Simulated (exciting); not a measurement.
Two BSE runs for the O K edge of Li2O, space group Fm-3m. Run A: exciting, all-electron LAPW+lo, PBE, exchange and screened direct term (singlet BSE), 6×6×6 shifted k points, 12 conduction bands, |G+q| up to 3 bohr⁻¹, full RPA screening with nempty = 31, Lorentzian half width 0.45 eV. Run B differs in one setting: k mesh, kernel cutoff, basis, band set, screening or width.

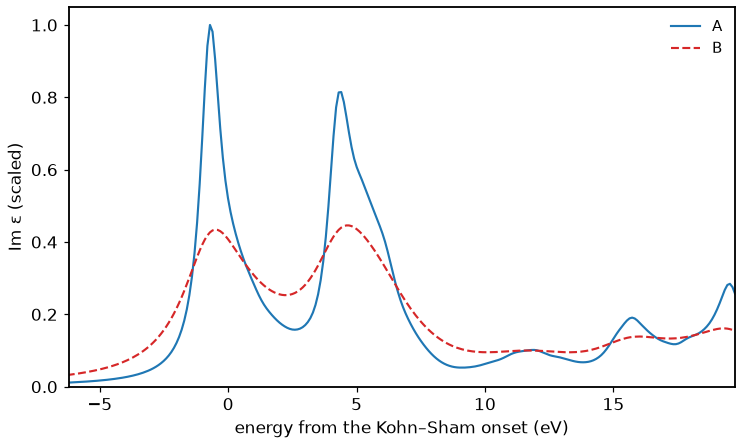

Energy from the Kohn–Sham onset, core level to the lowest empty state found on the meshes used; one zero for both, scaled to A's maximum.

**Question.** Which is the likeliest?

The half width (eV) from 0.45 to 1.35. Against run A the r.m.s. difference is 39 %. The highest maximum lies at 4.6 eV (0.45), against -0.7 eV (1.00). Only the width of each line changes; the area stays. A table step wider than the lines misses their tops. Other settings could leave a like mark; this is the change that was made.

Measured cost of this study's runs, whether or not they are used above (exciting, PBE, LAPW, Li2O, 3 atoms), on shared hosts:

| run | k-mesh | empty bands | hardware | runs | wall time |
| --- | --- | --- | --- | --- | --- |
| SCF | 5×5×5 | – | 2 MPI ranks of Arm Neoverse V1 | 2 | 16 s each |
| core-level BSE | 6×6×6 | 12 | 2 MPI ranks of Arm Neoverse V1 | 1 | 25 min |
| core-level BSE, from stored matrix elements | 6×6×6 | 12 | 2 threads of Arm Neoverse V1 | 1 | 2 min |

Each time is that of one step. Some steps read the files of earlier runs, which need not all be listed here.

[Hosts, paths, dates, database ids (printed as entryN), source tags and the programs' standing remarks are cut or masked in the printed files.]
